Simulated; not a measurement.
Field-gradient calculation of MgH₂

MgH₂ (P4₂/mnm, 6 atoms in the cell), computed with DFT, PBE, plane waves, PAW, no spin polarisation.

The structure derives from a Materials Project entry. Figures and captions count atoms from 1; the log counts them from 0 in places.

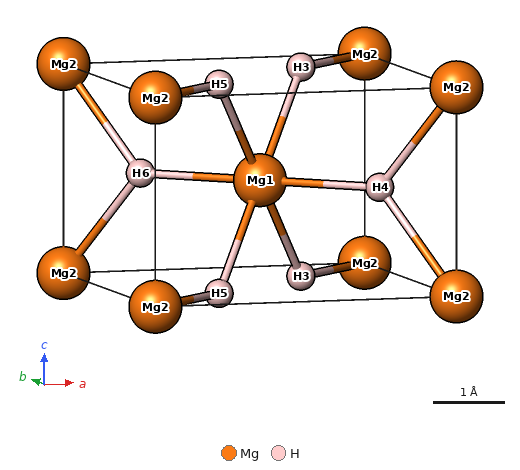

**Figure 1.** The structure as given in the input (ball-and-stick view of the cell of the calculation, seen slightly off an axis; atoms are numbered from 1 in the order of the input). Near neighbours in the crystal (not all of them lie inside the picture): Mg has 6 H at 1.93 to 1.94 Å; H has 3 Mg at 1.93 to 1.94 Å.

Input file:
```yaml
crystal:
  lattice:
    - [4.476694, 0.0, 0.0]
    - [0.0, 4.476694, 0.0]
    - [0.0, 0.0, 2.992537]
  atoms:
    - { symbol: Mg, position: [0.5, 0.5, 0.5] }
    - { symbol: Mg, position: [0.0, 0.0, 0.0] }
    - { symbol: H, position: [0.695572, 0.695572, 0.0] }
    - { symbol: H, position: [0.804428, 0.195572, 0.5] }
    - { symbol: H, position: [0.304428, 0.304428, 0.0] }
    - { symbol: H, position: [0.195572, 0.804428, 0.5] }
kpoints:
  mp_grid: { grid: [6, 6, 9] }
scf:
  occupations: { method: fermi_dirac, width: 0.02 }
  mixing: { preconditioner: none }
  n_extra_bands: 8
hamiltonian:
  xc: pbe
  pseudopotentials: { kind: paw }
output:
  forces: true
  stress: true
  populations: true
  efg:
    quadrupole_moments_barn: { Mg: 0.1994, H: 0.00285783 }
    contact_densities: true
  write_density: true
  write_potential: true
  elf: true
  volumetric_format: npy
```

Run as:
```bash
dft run input.yaml --threads 1 --pin off --max-ram 3072MiB --backend cpu --events-out ev --progress --plain --runs-dir out
```

Output:
```
scf.n_extra_bands = 8 over 12 filled bands (N_el = 24.0): the run solves 20 bands
Engine: dft, aarch64-unknown-linux-gnu
Pseudopotentials: kind: paw
Pseudopotential: Mg, paw, valence charge 10, recommended cutoff 420 eV (normal), Mg.paw
Pseudopotential: H, paw, valence charge 1, recommended cutoff 420 eV (normal), H.paw
Functional definition: PBE
  parameter kappa = 0.804
  parameter beta = 0.06672455060314922
  exchange = pbe_x(kappa = kappa, mu = beta*pi^2/3)
  correlation = pbe_c(beta = beta)
Crystal: 6 atoms, lattice volume = 59.973 Å³
Basis set: ecut = 420 eV, 1179 PW (Γ), exchange–correlation on 60×60×48 points (8 copies of the dense FFT grid, shifted against one another)
Bands: 20, of which v1, the nominal top of the filled ones, is band 12 counted from 1 (11 counted from 0)
Symmetry: 16 space group operations
Space group: P42/mnm (ITA 136), of the structure as read, at distance tolerance 3.9e-5 Å
k-points: 50 of 324
Non-local potential: Mg, projectors of the file, l = 0: 3, l = 1: 2, l = 2: 1
Non-local potential: H, projectors of the file, l = 0: 2, l = 1: 1
PAW form: soft (Blöchl's): semilocal exchange-correlation on the pseudo side does not see the compensation charge
PAW one-centre angular grid: Mg, 110 points (default); XC on 64 Gauss nodes
PAW one-centre angular grid: H, 110 points (default); XC on 64 Gauss nodes
Initial density: superposition of atomic densities (neutral atoms: chi_scale 0, normalization atom), corrected by the library's trained network
Initial wavefunctions: pseudopotential atomic-orbital guess
Functional: x = pbe(κ = 0.804, μ = 0.2195149727645171), c = pbe(β = 0.06672455060314922)
SCF iter   1: F=—  HF=-3912.180148 eV  |F-HF|=—  |Δ(HF+E_count)|=         —  Δρ=4.34e-4  dr2=4.51e-5  ethr=1.77e-3  ⟨swp⟩=6.0  Hψ=4844  notcnv=0  defer=6
SCF iter   2: F=—  HF=-3912.179865 eV  |F-HF|=—  |Δ(HF+E_count)|=   2.83e-4  Δρ=2.25e-4  dr2=1.05e-5  ethr=1.88e-7  ⟨swp⟩=2.7  Hψ=2100  notcnv=0  defer=60
SCF iter   3: F=—  HF=-3912.179904 eV  |F-HF|=—  |Δ(HF+E_count)|=   3.90e-5  Δρ=9.01e-5  dr2=1.48e-6  ethr=4.37e-8  ⟨swp⟩=2.0  Hψ=1364  notcnv=0  defer=60
iter 4 did not close the SCF: its close was put off for the readings that it lacked (scf_convergence_deferred on its scf_iter line)
SCF iter   4: F=-3912.179918 eV  HF=-3912.179918 eV  |F-HF|=1.06e-7  |Δ(HF+E_count)|=   1.45e-5  Δρ=1.75e-5  dr2=6.73e-8  ethr=6.16e-9  ⟨swp⟩=2.0  Hψ=1363  notcnv=0  defer=60
iter 5 did not close the SCF: its close was put off for the readings that it lacked (scf_convergence_deferred on its scf_iter line)
SCF iter   5: F=-3912.179918 eV  HF=-3912.179918 eV  |F-HF|=9.88e-10  |Δ(HF+E_count)|=   1.43e-7  Δρ=2.00e-6  dr2=8.96e-10  ethr=2.80e-10  ⟨swp⟩=2.0  Hψ=1463  notcnv=0  defer=60
SCF iter   6: F=-3912.179918 eV  HF=-3912.179918 eV  |F-HF|=4.00e-11  |Δ(HF+E_count)|=   1.55e-9  Δρ=3.90e-7  dr2=3.73e-11  ethr=3.73e-12  ⟨swp⟩=7.0  Hψ=5013  notcnv=0
SCF 1 converged in 6 iterations: F = -3912.179918 eV  dr2 = 3.73e-11
  greatest PAW one-centre occupation: 1.000 electrons in one spin orbital (limit 2), on the Mg atom at site 0 (counted from 0), in its partial waves of l = 0
```

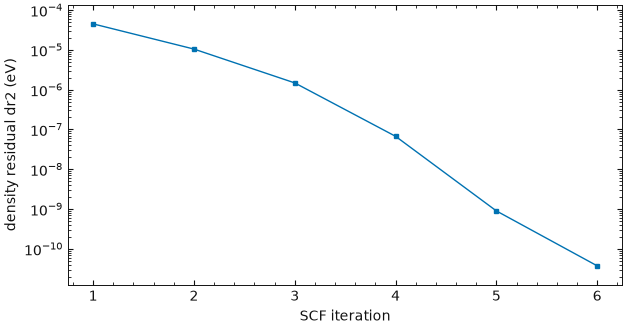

**Figure 2.** Convergence of the self-consistent field: density residual dr2 against the SCF iteration. The residual falls at every step.

```
SCF converged after 6 iterations
Free energy (F): -3912.179918 eV
Harris-Foulkes:  -3912.179918 eV  (|F-HF|=4.00e-11)
Internal energy: -3912.179918 eV  (E = F + TS)
E sigma→0 (E₀):  -3912.179918 eV
Fermi energy:    3.951636 eV
--- Per-component energies (eV) ---
  E_band       = -747.834987
  E_kinetic    = 208.661755
  E_local      = -3433.932661  (includes V_loc(G=0)·N_el)
  E_nonlocal   = 196.044125
  E_hartree    = 1231.205378
  E_xc         = -95.404792
  E_vxc        = -123.146726  (∫ρ·V_xc dr)
  E_paw        = -586.517782  (= ΣΔE_a)
  E_vpaw       = -57.866669  (= ΣTr[D̂ρ^β])
  E_aug_tail   = -0.005318  (compensation charges beyond the density's cutoff)
  E_ewald      = -1432.230624
  E_smearing   = -0.000000  (= −TS)
  E_closure    = -0.000000  (closes the sum)
  Σ components = -3912.179918   (vs F -3912.179918, Δ=0.00e0)
--- Forces (eV/Å), atoms counted from 1 ---
  atom   1  Mg     0.00000000     0.00000000     0.00000000
  atom   2  Mg     0.00000000    -0.00000000     0.00000000
  atom   3  H      0.00507036     0.00507036     0.00000000
  atom   4  H     -0.00507036     0.00507036     0.00000000
  atom   5  H     -0.00507036    -0.00507036     0.00000000
  atom   6  H      0.00507036    -0.00507036     0.00000000
  max |Σ_I F_I| component: 2.60e-18 eV/Å
--- Stress (GPa, compression-positive) ---
        1.201164       0.000000       0.000000
        0.000000       1.201164       0.000000
        0.000000       0.000000       1.486430
  P = ⅓ Tr σ = 1.2963 GPa (12.963 kbar)
--- PAW observables at the nuclei: V_zz in 10²¹ V/m², potentials from the cell's mean, atoms counted from 1 ---
  atom   1  Mg V_zz =    +0.629862   η = 0.8823   by run symmetry: allowed   C_q = +3.0369 MHz
            electrostatic potential = -1097.381914 V   contact ρ = 7797.208481 e/Å³
  atom   2  Mg V_zz =    +0.629862   η = 0.8823   by run symmetry: allowed   C_q = +3.0369 MHz
            electrostatic potential = -1097.381914 V   contact ρ = 7797.208481 e/Å³
  atom   3  H  V_zz =    -0.548958   η = 0.5999   by run symmetry: allowed   C_q = -0.0379 MHz
            electrostatic potential = -39.119067 V   contact ρ = 3.001127 e/Å³
  atom   4  H  V_zz =    -0.548958   η = 0.5999   by run symmetry: allowed   C_q = -0.0379 MHz
            electrostatic potential = -39.119067 V   contact ρ = 3.001127 e/Å³
  atom   5  H  V_zz =    -0.548958   η = 0.5999   by run symmetry: allowed   C_q = -0.0379 MHz
            electrostatic potential = -39.119067 V   contact ρ = 3.001127 e/Å³
  atom   6  H  V_zz =    -0.548958   η = 0.5999   by run symmetry: allowed   C_q = -0.0379 MHz
            electrostatic potential = -39.119067 V   contact ρ = 3.001127 e/Å³
--- Band table (eV; the first three rows and the last of 50) ---
  k-point 0: bands = ["-71.5502", "-71.5491", "-38.3183", "-38.3183", "-38.2976", "-38.2976", "-38.2786", "-38.2758", "-4.5659", "0.5057", "0.5057", "1.5379", "6.6875", "7.0924", "11.2565", "11.2565", "13.0548", "13.3957", "14.3330", "17.2480"]
  k-point 1: bands = ["-71.5498", "-71.5489", "-38.3176", "-38.3176", "-38.2974", "-38.2974", "-38.2828", "-38.2802", "-4.3773", "0.6298", "0.6298", "1.5399", "6.8939", "7.1772", "11.1842", "11.3622", "11.3622", "12.8971", "14.9451", "14.9451"]
  k-point 2: bands = ["-71.5490", "-71.5482", "-38.3160", "-38.3160", "-38.2968", "-38.2968", "-38.2935", "-38.2913", "-3.8196", "0.9769", "0.9769", "1.3955", "7.2489", "7.5130", "9.7147", "11.2980", "11.2980", "12.1383", "13.0380", "13.0380"]
  k-point 49: bands = ["-71.5472", "-71.5472", "-38.3130", "-38.3130", "-38.3128", "-38.3128", "-38.2959", "-38.2959", "-0.0185", "-0.0185", "0.9151", "0.9151", "6.0698", "6.0698", "6.3276", "6.3276", "15.0783", "15.0783", "16.2676", "16.2676"]
--- Löwdin populations: 6 sites ---
  site symbol       q [e]
     0     Mg      8.5451
     1     Mg      8.5451
     2      H      1.6895
     3      H      1.6895
     4      H      1.6895
     5      H      1.6895
  spilling = 0.006331 (of n_electrons = 24.000000)
```

File populations.tsv:
```
# site	symbol	l	j	q
# orbitals = lowdin
# n_electrons = 24.000000
# spilling = 0.006331
0	Mg	0_2S	-	1.996690
0	Mg	0_3S	-	0.548460
0	Mg	1_2P	-	5.999907
1	Mg	0_2S	-	1.996690
1	Mg	0_3S	-	0.548460
1	Mg	1_2P	-	5.999907
2	H	0_1S	-	1.689485
3	H	0_1S	-	1.689485
4	H	0_1S	-	1.689485
5	H	0_1S	-	1.689485
```

File rho_z.tsv:
```
# z_ang	rho[e/angstrom^3]
# format = dft-planar-average/11
# lattice	4.476694000	0.000000000	0.000000000
# lattice	0.000000000	4.476694000	0.000000000
# lattice	0.000000000	0.000000000	2.992537000
# sites	6
# site	12	2.238347000	2.238347000	1.496268500
# site	12	0.000000000	0.000000000	0.000000000
# site	1	3.113862999	3.113862999	0.000000000
# site	1	3.601178001	0.875515999	1.496268500
# site	1	1.362831001	1.362831001	0.000000000
# site	1	0.875515999	3.601178001	1.496268500
0.000000	8.080713e-1
0.124689	7.275837e-1
0.249378	5.360097e-1
0.374067	3.356290e-1
0.498756	1.994524e-1
0.623445	1.373315e-1
0.748134	1.220929e-1
0.872823	1.373315e-1
0.997512	1.994524e-1
1.122201	3.356290e-1
1.246890	5.360097e-1
1.371579	7.275837e-1
1.496269	8.080713e-1
1.620958	7.275837e-1
1.745647	5.360097e-1
1.870336	3.356290e-1
1.995025	1.994524e-1
2.119714	1.373315e-1
2.244403	1.220929e-1
2.369092	1.373315e-1
2.493781	1.994524e-1
2.618470	3.356290e-1
2.743159	5.360097e-1
2.867848	7.275837e-1
```

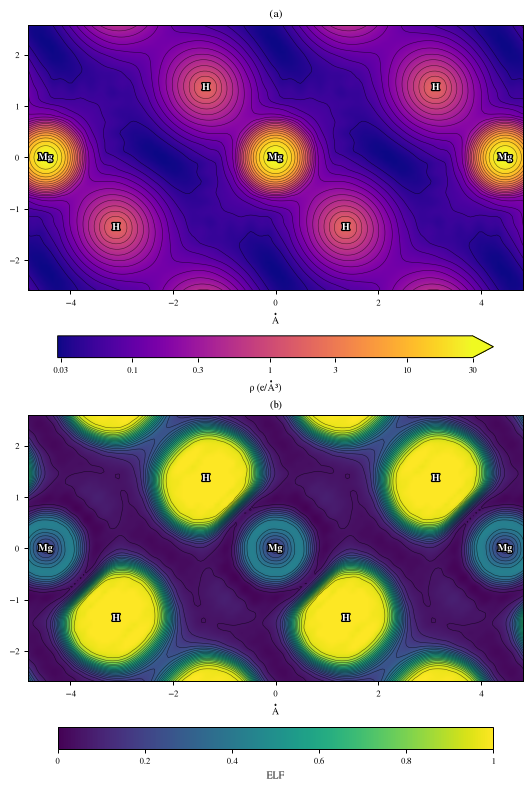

**Figure 3.** (a) valence electron density; (b) ELF on the (001) plane of the conventional cell. The section cuts through Mg and H sites. Mg–H (1.93 Å): ρ is about 0.2 e/Å³ halfway; the ELF climbs to about 1 towards the hydrogen, as it does in any bond to H. Away from the nuclei the density in this plane falls to 0.03 e/Å³ at its lowest. Core electrons are frozen (PAW), so the fields are smoothed inside the atomic spheres.

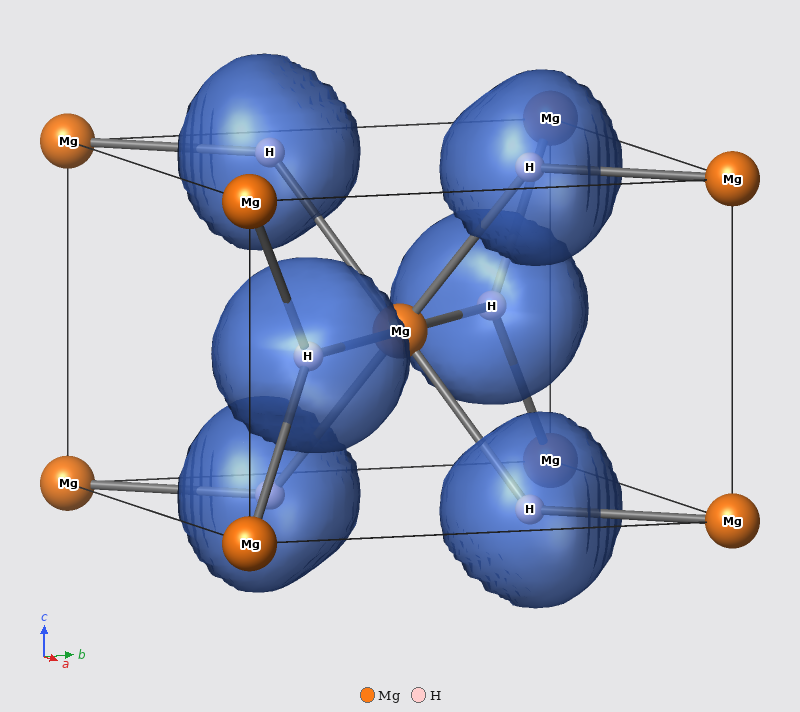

**Figure 4.** Isosurface of the electron localisation function at 0.9 (blue), seen slightly off an axis. Core shells and regions of very low density are left out. Sticks mark near contacts. The outline is the cell set on symmetry axes. Values along the shortest contacts: Mg–H (1.93 Å): the ELF climbs to about 1 towards the hydrogen.

Results in brief:

| quantity | value |
| --- | --- |
| outcome | converged |
| space group (tolerance 0.01 Å) | P4₂/mnm (136) |
| electrons treated | 24 |
| free energy | −3912.1799 eV |
| Fermi energy | 3.952 eV |
| gap on the k-point mesh | 3.95 eV |
| pressure | 1.30 GPa |
| field gradient V_zz (10²¹ V/m²) | Mg 0.63, Mg 0.63, H −0.55, H −0.55, H −0.55, H −0.55 |
| largest force (length of the vector) | 0.007 eV/Å |
| hardware | 1 thread of Arm Neoverse V2, 24 GiB of memory available, shared host |
| wall time | 3.7 s |
| peak memory | 0.33 GiB |

Notes:

Settings chosen away from the usual ones: scf.mixing.preconditioner = "none", scf.n_extra_bands = 8.
